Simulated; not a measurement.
# ZrNH3 (quintet): B2PLYP, RPA-PBE over vertical spin and charge gaps, def2-SVP

How well do these functionals follow the top wave-function level for ZrNH3 (quintet) over vertical spin and charge gaps?

Computed with an electronic-structure code, Gaussian basis. Level: def2-SVP, all electrons in the functionals, frozen cores in the correlation of double hybrids and RPA.

To be run: B2PLYP, RPA-PBE, at charge 0, quintet; charge 0, triplet; charge 0, septet; charge 1, quartet; charge 1, sextet.

9 further runs of the same task are left out: 4 for a known fault of the program, 5 set aside as unsound or not needed.

### Step 1. The geometry

The geometry is a PBE0/def2-TZVP stationary point (not a proven minimum). No spin-orbit coupling is included. Elements past krypton take def2 core potentials.

5 atoms, charge 0, spin multiplicity 5.

Atoms are counted from 1 here; the program's logs count them from 0.

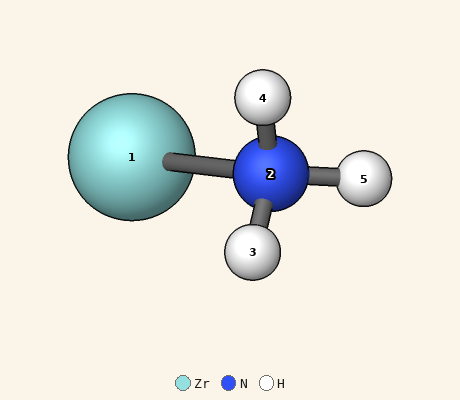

The geometry (zirconium light teal, nitrogen blue, hydrogen white); atoms are numbered from 1 in the order of the file.

No dispersion term is added.

The geometry shown and the zero of energy belong to the point charge 0, quintet. The yardstick, UCCSD(T), and other wave-function levels (R restricted, U unrestricted, valence and pair active spaces) come from earlier runs.

### Step 2. B2PLYP, charge 0, quintet

File in.yaml:

```yaml
crystal:
  periodic: [false, false, false]
  atoms:
    - {symbol: Zr, position_ang: [-0.000003, 0.000000, 0.395697]}
    - {symbol: N, position_ang: [0.000956, 0.000000, -2.052018]}
    - {symbol: H, position_ang: [0.466550, -0.816331, -2.438387]}
    - {symbol: H, position_ang: [0.466583, 0.816313, -2.438387]}
    - {symbol: H, position_ang: [-0.946112, 0.000019, -2.420302]}
basis:
  gaussian: {orbitals: def2-SVP}
magnetization: {spin_polarized: true, initial_magnetization: 4}
hamiltonian: {xc: {name: B2PLYP}}
correlation: {electrons: outside_noble_gas}
```

Run with:

```console
$ dft run in.yaml --threads 1 --pin off --events-out ev --progress --plain --max-ram 4096MiB --backend cpu
```

Output:

```text
Functional definition: B2PLYP
  name "B2PLYP"
  cite "Grimme, J. Chem. Phys. 124, 034108 (2006) doi:10.1063/1.2148954"
  cite "Becke, Phys. Rev. A 38, 3098 (1988) doi:10.1103/PhysRevA.38.3098"
  cite "Lee, Yang & Parr, Phys. Rev. B 37, 785 (1988) doi:10.1103/PhysRevB.37.785"
  parameter a = 0.53
  parameter c = 0.27
  exchange = (1 - a)*b88_x + a*exact_x
  correlation = (1 - c)*lyp_c + c*(mp2_os + mp2_ss)
630 factors; integrals over basis functions are off by at most 9.8e-4 eV
mean field evaluation 1: about -2802.8317 eV, gradient 2.6e1 eV
mean field evaluation 2: about -2802.8333 eV, gradient 2.6e1 eV
mean field evaluation 4: about -2805.8668 eV, gradient 1.9e0 eV
mean field evaluation 8: about -2805.9073 eV, gradient 1.2e-1 eV
mean field evaluation 16: about -2805.9101 eV, gradient 2.0e-2 eV
mean field evaluation 32: about -2805.9106 eV, gradient 6.0e-4 eV
mean field evaluation 64: about -2805.9106 eV, gradient 5.7e-2 eV
mean field evaluation 96: about -2805.8596 eV, gradient 4.0e-1 eV
mean field -2805.91059903 eV, -103.1153125999 hartree, gradient 1.6e-10 eV, S^2 6.002184; 6 other end points of the search recorded, 0 dependent functions left out
5 core orbitals not correlated: weight in the atoms' cores, before any rotation towards them, 0.994 or more for the frozen orbitals, at most 0.007 for the correlated occupied ones
reference -2805.91074326 eV, -103.1153179002 hartree; 8, 4 occupied and 47, 51 virtual orbitals, 630 factors
second order -7.17321216 eV of doubles, -0.00000000 eV of singles
Total energy: -2807.84751054 eV, -103.1864927851 hartree
```

Wall time 41 s (1 thread of AMD EPYC 7R13, shared host).

From the report: ⟨S²⟩ of the determinant 6.002 (pure quintet: 6.00).

### Step 3. B2PLYP, charge 0, triplet

Changes to in.yaml since step 2:

```diff
@@ -10,3 +10,3 @@
   gaussian: {orbitals: def2-SVP}
-magnetization: {spin_polarized: true, initial_magnetization: 4}
+magnetization: {spin_polarized: true, initial_magnetization: 2}
 hamiltonian: {xc: {name: B2PLYP}}
```

Same command.

Output (excerpt; [...] marks lines left out):

```text
Functional definition: B2PLYP
  name "B2PLYP"
  cite "Grimme, J. Chem. Phys. 124, 034108 (2006) doi:10.1063/1.2148954"
  cite "Becke, Phys. Rev. A 38, 3098 (1988) doi:10.1103/PhysRevA.38.3098"
  cite "Lee, Yang & Parr, Phys. Rev. B 37, 785 (1988) doi:10.1103/PhysRevB.37.785"
[...]
630 factors; integrals over basis functions are off by at most 9.8e-4 eV
[...]
mean field -2806.39466344 eV, -103.1331016389 hartree, gradient 7.3e-6 eV, S^2 2.014633; 6 other end points of the search recorded, 0 dependent functions left out
5 core orbitals not correlated: weight in the atoms' cores, before any rotation towards them, 0.997 or more for the frozen orbitals, at most 0.003 for the correlated occupied ones
reference -2806.39480050 eV, -103.1331066756 hartree; 7, 5 occupied and 48, 50 virtual orbitals, 630 factors
second order -7.80136544 eV of doubles, -0.00000000 eV of singles
Total energy: -2808.50116917 eV, -103.2105142965 hartree
```

Run time: 15 s. Hardware: 1 thread of AMD EPYC 7R13, shared host.

From the report: ⟨S²⟩ of the determinant 2.015 (pure triplet: 2.00).

From charge 0, quintet: -15.1 kcal/mol.

### Step 4. B2PLYP, charge 0, septet

Changes to in.yaml since step 3:

```diff
@@ -10,3 +10,3 @@
   gaussian: {orbitals: def2-SVP}
-magnetization: {spin_polarized: true, initial_magnetization: 2}
+magnetization: {spin_polarized: true, initial_magnetization: 6}
 hamiltonian: {xc: {name: B2PLYP}}
```

Launched as before.

Output (excerpt; [...] marks lines left out):

```text
Functional definition: B2PLYP
  name "B2PLYP"
  cite "Grimme, J. Chem. Phys. 124, 034108 (2006) doi:10.1063/1.2148954"
  cite "Becke, Phys. Rev. A 38, 3098 (1988) doi:10.1103/PhysRevA.38.3098"
  cite "Lee, Yang & Parr, Phys. Rev. B 37, 785 (1988) doi:10.1103/PhysRevB.37.785"
[...]
630 factors; integrals over basis functions are off by at most 9.8e-4 eV
[...]
mean field -2798.10087622 eV, -102.8283105802 hartree, gradient 8.2e-12 eV, S^2 12.004166; 9 other end points of the search recorded, 0 dependent functions left out
5 core orbitals not correlated: weight in the atoms' cores, before any rotation towards them, 0.982 or more for the frozen orbitals, at most 0.016 for the correlated occupied ones
reference -2798.10101325 eV, -102.8283156158 hartree; 9, 3 occupied and 46, 52 virtual orbitals, 630 factors
second order -6.12029167 eV of doubles, -0.00000000 eV of singles
Total energy: -2799.75349200 eV, -102.8890430898 hartree
```

Wall time 57 s (1 thread of AMD EPYC 7R13, shared host).

From the report: ⟨S²⟩ of the determinant 12.004 (pure septet: 12.00).

From charge 0, quintet: +186.7 kcal/mol.

### Step 5. B2PLYP, charge 1, quartet

Changes to in.yaml since step 4:

```diff
@@ -10,3 +10,4 @@
   gaussian: {orbitals: def2-SVP}
-magnetization: {spin_polarized: true, initial_magnetization: 6}
+total_charge: 1
+magnetization: {spin_polarized: true, initial_magnetization: 3}
 hamiltonian: {xc: {name: B2PLYP}}
```

The command is unchanged.

Output (excerpt; [...] marks lines left out):

```text
Functional definition: B2PLYP
  name "B2PLYP"
  cite "Grimme, J. Chem. Phys. 124, 034108 (2006) doi:10.1063/1.2148954"
  cite "Becke, Phys. Rev. A 38, 3098 (1988) doi:10.1103/PhysRevA.38.3098"
  cite "Lee, Yang & Parr, Phys. Rev. B 37, 785 (1988) doi:10.1103/PhysRevB.37.785"
[...]
630 factors; integrals over basis functions are off by at most 9.8e-4 eV
[...]
mean field -2801.58400432 eV, -102.9563131769 hartree, gradient 5.2e-9 eV, S^2 3.752196; 6 other end points of the search recorded, 0 dependent functions left out
5 core orbitals not correlated: weight in the atoms' cores, before any rotation towards them, 0.997 or more for the frozen orbitals, at most 0.002 for the correlated occupied ones
reference -2801.58414104 eV, -102.9563182013 hartree; 7, 4 occupied and 48, 51 virtual orbitals, 630 factors
second order -6.73042698 eV of doubles, -0.00000000 eV of singles
Total energy: -2803.40135632 eV, -103.0230996312 hartree
```

It took 22 s on 1 thread of AMD EPYC 7R13, shared host.

From the report: ⟨S²⟩ of the determinant 3.752 (pure quartet: 3.75).

From charge 0, quintet: +102.5 kcal/mol.

### Step 6. B2PLYP, charge 1, sextet

Changes to in.yaml since step 5:

```diff
@@ -11,3 +11,3 @@
 total_charge: 1
-magnetization: {spin_polarized: true, initial_magnetization: 3}
+magnetization: {spin_polarized: true, initial_magnetization: 5}
 hamiltonian: {xc: {name: B2PLYP}}
```

Same command.

Output (excerpt; [...] marks lines left out):

```text
Functional definition: B2PLYP
  name "B2PLYP"
  cite "Grimme, J. Chem. Phys. 124, 034108 (2006) doi:10.1063/1.2148954"
  cite "Becke, Phys. Rev. A 38, 3098 (1988) doi:10.1103/PhysRevA.38.3098"
  cite "Lee, Yang & Parr, Phys. Rev. B 37, 785 (1988) doi:10.1103/PhysRevB.37.785"
[...]
630 factors; integrals over basis functions are off by at most 9.8e-4 eV
[...]
mean field -2794.19470935 eV, -102.6847615955 hartree, gradient 6.7e-10 eV, S^2 8.754758; 6 other end points of the search recorded, 0 dependent functions left out
5 core orbitals not correlated: weight in the atoms' cores, before any rotation towards them, 0.969 or more for the frozen orbitals, at most 0.030 for the correlated occupied ones
reference -2794.19486493 eV, -102.6847673129 hartree; 8, 3 occupied and 47, 52 virtual orbitals, 630 factors
second order -5.67027892 eV of doubles, -0.00000000 eV of singles
Total energy: -2795.72584024 eV, -102.7410296178 hartree
```

It took 28 s on 1 thread of AMD EPYC 7R13, shared host.

From the report: ⟨S²⟩ of the determinant 8.755 (pure sextet: 8.75).

From charge 0, quintet: +279.5 kcal/mol.

### Step 7. RPA-PBE, charge 0, quintet

Changes to in.yaml since step 6:

```diff
@@ -10,5 +10,4 @@
   gaussian: {orbitals: def2-SVP}
-total_charge: 1
-magnetization: {spin_polarized: true, initial_magnetization: 5}
-hamiltonian: {xc: {name: B2PLYP}}
-correlation: {electrons: outside_noble_gas}
+magnetization: {spin_polarized: true, initial_magnetization: 4}
+hamiltonian: {xc: {name: PBE}}
+correlation: {method: rpa, electrons: outside_noble_gas}
```

Launched as before.

Output (excerpt; [...] marks lines left out):

```text
Functional definition: PBE
  name "PBE"
  cite "Perdew, Burke & Ernzerhof, Phys. Rev. Lett. 77, 3865 (1996) doi:10.1103/PhysRevLett.77.3865"
  parent pbe
[...]
630 factors; integrals over basis functions are off by at most 9.8e-4 eV
[...]
mean field -2812.43730463 eV, -103.3551646065 hartree, gradient 2.6e-10 eV, S^2 6.001639; 12 other end points of the search recorded, 0 dependent functions left out
5 core orbitals not correlated: weight in the atoms' cores, before any rotation towards them, 0.998 or more for the frozen orbitals, at most 0.002 for the correlated occupied ones
reference -2791.31623802 eV, -102.5789797253 hartree; 8, 4 occupied and 47, 51 virtual orbitals, 630 factors
Total energy: -2802.31166802 eV, -102.9830543246 hartree
```

Run time: 46 s. Hardware: 1 thread of AMD EPYC 7R13, shared host.

From the report: ⟨S²⟩ of the determinant 6.002 (pure quintet: 6.00).

### Step 8. RPA-PBE, charge 0, triplet

Changes to in.yaml since step 7:

```diff
@@ -10,3 +10,3 @@
   gaussian: {orbitals: def2-SVP}
-magnetization: {spin_polarized: true, initial_magnetization: 4}
+magnetization: {spin_polarized: true, initial_magnetization: 2}
 hamiltonian: {xc: {name: PBE}}
```

The command is unchanged.

Output (excerpt; [...] marks lines left out):

```text
Functional definition: PBE
  name "PBE"
  cite "Perdew, Burke & Ernzerhof, Phys. Rev. Lett. 77, 3865 (1996) doi:10.1103/PhysRevLett.77.3865"
  parent pbe
[...]
630 factors; integrals over basis functions are off by at most 9.8e-4 eV
[...]
mean field -2812.68229326 eV, -103.3641677728 hartree, gradient 2.8e-6 eV, S^2 2.095189; 10 other end points of the search recorded, 0 dependent functions left out
5 core orbitals not correlated: weight in the atoms' cores, before any rotation towards them, 0.999 or more for the frozen orbitals, at most 0.001 for the correlated occupied ones
reference -2791.30495365 eV, -102.5785650321 hartree; 7, 5 occupied and 48, 50 virtual orbitals, 630 factors
Total energy: -2802.85857099 eV, -103.0031526380 hartree
```

Wall time 49 s (1 thread of AMD EPYC 7R13, shared host).

From the report: ⟨S²⟩ of the determinant 2.095 (pure triplet: 2.00).

From charge 0, quintet: -12.6 kcal/mol.

### Step 9. RPA-PBE, charge 0, septet

Changes to in.yaml since step 8:

```diff
@@ -10,3 +10,3 @@
   gaussian: {orbitals: def2-SVP}
-magnetization: {spin_polarized: true, initial_magnetization: 2}
+magnetization: {spin_polarized: true, initial_magnetization: 6}
 hamiltonian: {xc: {name: PBE}}
```

Launched as before.

Output (excerpt; [...] marks lines left out):

```text
Functional definition: PBE
  name "PBE"
  cite "Perdew, Burke & Ernzerhof, Phys. Rev. Lett. 77, 3865 (1996) doi:10.1103/PhysRevLett.77.3865"
  parent pbe
[...]
630 factors; integrals over basis functions are off by at most 9.8e-4 eV
[...]
mean field -2804.47711178 eV, -103.0626329152 hartree, gradient 1.6e-6 eV, S^2 12.001742; 15 other end points of the search recorded, 0 dependent functions left out
5 core orbitals not correlated: weight in the atoms' cores, before any rotation towards them, 0.990 or more for the frozen orbitals, at most 0.008 for the correlated occupied ones
reference -2783.78065639 eV, -102.3020522081 hartree; 9, 3 occupied and 46, 52 virtual orbitals, 630 factors
Total energy: -2794.31466461 eV, -102.6891698697 hartree
```

It took 1.8 min on 1 thread of AMD EPYC 7R13, shared host.

From the report: ⟨S²⟩ of the determinant 12.002 (pure septet: 12.00).

From charge 0, quintet: +184.4 kcal/mol.

### Step 10. RPA-PBE, charge 1, quartet

Changes to in.yaml since step 9:

```diff
@@ -10,3 +10,4 @@
   gaussian: {orbitals: def2-SVP}
-magnetization: {spin_polarized: true, initial_magnetization: 6}
+total_charge: 1
+magnetization: {spin_polarized: true, initial_magnetization: 3}
 hamiltonian: {xc: {name: PBE}}
```

Same command.

Output (excerpt; [...] marks lines left out):

```text
Functional definition: PBE
  name "PBE"
  cite "Perdew, Burke & Ernzerhof, Phys. Rev. Lett. 77, 3865 (1996) doi:10.1103/PhysRevLett.77.3865"
  parent pbe
[...]
630 factors; integrals over basis functions are off by at most 9.8e-4 eV
[...]
mean field -2807.50640955 eV, -103.1739575550 hartree, gradient 1.2e-8 eV, S^2 3.751898; 13 other end points of the search recorded, 0 dependent functions left out
5 core orbitals not correlated: weight in the atoms' cores, before any rotation towards them, 0.999 or more for the frozen orbitals, at most 0.001 for the correlated occupied ones
reference -2787.49798125 eV, -102.4386613768 hartree; 7, 4 occupied and 48, 51 virtual orbitals, 630 factors
Total energy: -2797.69775252 eV, -102.8134960574 hartree
```

Run time: 28 s. Hardware: 1 thread of AMD EPYC 7R13, shared host.

From the report: ⟨S²⟩ of the determinant 3.752 (pure quartet: 3.75).

From charge 0, quintet: +106.4 kcal/mol.

### Step 11. RPA-PBE, charge 1, sextet

Changes to in.yaml since step 10:

```diff
@@ -11,3 +11,3 @@
 total_charge: 1
-magnetization: {spin_polarized: true, initial_magnetization: 3}
+magnetization: {spin_polarized: true, initial_magnetization: 5}
 hamiltonian: {xc: {name: PBE}}
```

The command is unchanged.

Output (excerpt; [...] marks lines left out):

```text
Functional definition: PBE
  name "PBE"
  cite "Perdew, Burke & Ernzerhof, Phys. Rev. Lett. 77, 3865 (1996) doi:10.1103/PhysRevLett.77.3865"
  parent pbe
[...]
630 factors; integrals over basis functions are off by at most 9.8e-4 eV
[...]
mean field -2800.15035048 eV, -102.9036273699 hartree, gradient 8.8e-11 eV, S^2 8.752183; 14 other end points of the search recorded, 0 dependent functions left out
5 core orbitals not correlated: weight in the atoms' cores, before any rotation towards them, 0.987 or more for the frozen orbitals, at most 0.011 for the correlated occupied ones
reference -2780.56962525 eV, -102.1840489901 hartree; 8, 3 occupied and 47, 52 virtual orbitals, 630 factors
Total energy: -2790.07957927 eV, -102.5335333544 hartree
```

Run time: 34 s. Hardware: 1 thread of AMD EPYC 7R13, shared host.

From the report: ⟨S²⟩ of the determinant 8.752 (pure sextet: 8.75).

From charge 0, quintet: +282.1 kcal/mol.

### Step 12. The comparison

No level is safe as a reference over these points; UCCSD(T) serves as a yardstick only. It comes from earlier runs at the same points. Energies in kcal/mol, counted from charge 0, quintet; blanks weren't run or aren't comparable.

```csv
level,quintet to triplet,quintet to septet,ionisation to the quartet cation,ionisation to the sextet cation
UCCSD(T),-17.5,184.2,98.5,275.4
B2PLYP,-15.1,186.7,102.5,279.5
RPA-PBE,-12.6,184.4,106.4,282.1
```

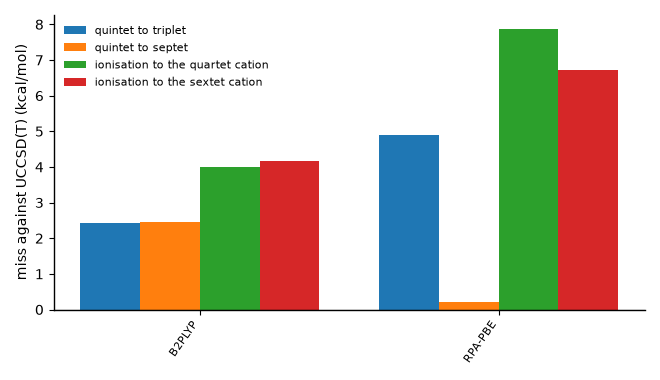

Misses of the gaps against UCCSD(T).

Largest miss and mean time a point (UCCSD(T) took 1.9 min a point; shared hosts):

```
  level  largest miss (kcal/mol)                             where  time a point
 B2PLYP                     +4.2   ionisation to the sextet cation          32 s
RPA-PBE                     +7.9  ionisation to the quartet cation          53 s
```

### Step 13. Results

```
                                  quantity                                             value
              quintet to triplet, UCCSD(T)                                    -17.5 kcal/mol
               quintet to septet, UCCSD(T)                                    184.2 kcal/mol
ionisation to the quartet cation, UCCSD(T)                                     98.5 kcal/mol
 ionisation to the sextet cation, UCCSD(T)                                    275.4 kcal/mol
                      largest miss, B2PLYP   +4.2 kcal/mol (ionisation to the sextet cation)
                     largest miss, RPA-PBE  +7.9 kcal/mol (ionisation to the quartet cation)
```

Of the functionals, B2PLYP keep the smallest largest miss at the points compared (at most 4.2 kcal/mol) and RPA-PBE strays most (7.9 kcal/mol, at ionisation to the quartet cation). Functionals and the yardstick converge differently with the basis, so part of each miss in def2-SVP is the basis. The yardstick itself may be off where one determinant is a poor start.
